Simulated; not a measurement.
HfO2

```
Hf O
1.0
     5.15190    0.00000    0.00000
     0.00000    5.22004    0.00000
    -0.86435    0.00000    5.24840
Hf O
4 8
Cartesian
  1.2418 0.2210 1.0933
  3.4780 2.8310 1.5309
  3.0458 4.9990 4.1551
  0.8096 2.3890 3.7175
  1.8972 3.9553 2.5092
  2.8225 1.3453 0.1150
  2.3904 1.2647 2.7392
  1.4650 3.8747 5.1334
  0.0589 1.7350 1.8116
  4.6608 4.3450 0.8126
  4.2286 3.4851 3.4368
  -0.3732 0.8750 4.4358
```

Space group P2₁/c.

Method: DFT, PBE, plane-wave PAW, default files, scalar-relativistic, frozen cores.

Core electrons are frozen (PAW), and the valence fields are smoothed inside the atomic spheres.

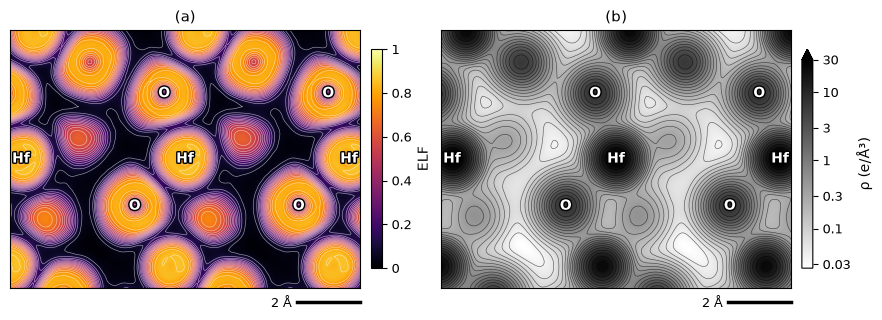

Figure 1. (a) electron localisation function; (b) valence charge density (pseudo) on the (011) plane of the conventional cell.

Q: Describe what can be read from this map.

A:
- The plane passes through Hf and O nuclei.
- Atoms just off the plane (Hf, 0.3 Å away and O, 0.3 Å away) can leave unmarked features too.
- Hf–O (2.15 Å): the density is about 0.64 e/Å³ at the midpoint; the ELF peaks at about 0.85 in the valence shell of O, 0.6 Å from its nucleus, and drops to about 0.15 between the two atoms; no shared electron pair shows on this line.
- Between the atoms the lowest density in this plane is 0.03 e/Å³.
- The features right at Hf lie inside the PAW spheres, where the map follows smoothed inner orbitals and isn't to be read closely.

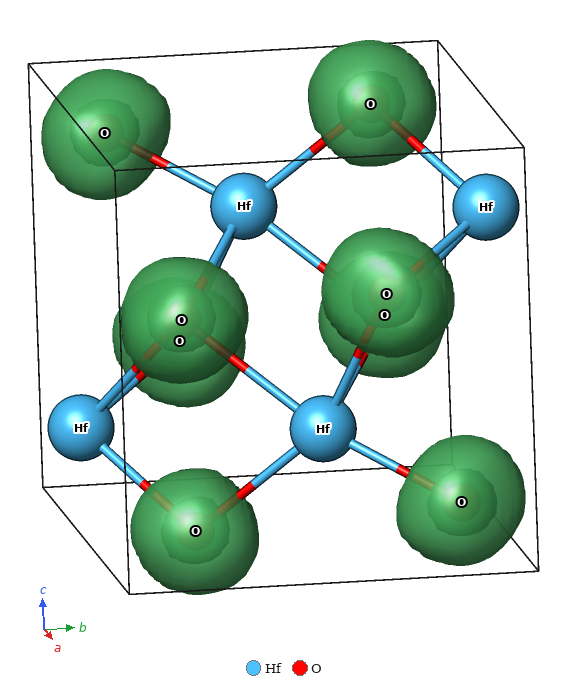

Figure 2. Isosurface of the electron localisation function at 0.75 (green), seen slightly off an axis. Only the valence region is drawn (cores and ρ < 0.01 e/Å³ removed). Sticks mark near contacts.

Q: Where are the electrons localised?

A: The ELF exceeds this value in eight regions wrapped around O (the valence shell of each), counted in one cell of 12 atoms. Any copies at cell faces, edges or corners count once. Along the contacts the grid gives the following. Hf–O (2.05 Å): the ELF peaks at about 0.85 in the valence shell of O, 0.6 Å from its nucleus, and drops to about 0.20 between the two atoms: no localised pair shows between them.

Q: Does the calculation make it a metal, or give it a gap?

A: It is gapped, with a Kohn–Sham gap of 4.0 eV on the k-point mesh, an upper bound to the gap of this method.

Timing: the run behind this (12 atoms in its input) took 53 s of wall time on 4 threads of Intel Xeon Platinum 8375C (Ice Lake), with a peak memory of 1.2 GiB. The command was `dft run input.yaml --threads 4 --pin off --max-ram 8192MiB --backend cpu --events-out ev --progress --plain --runs-dir out`. The host was shared, and the program was a development build.
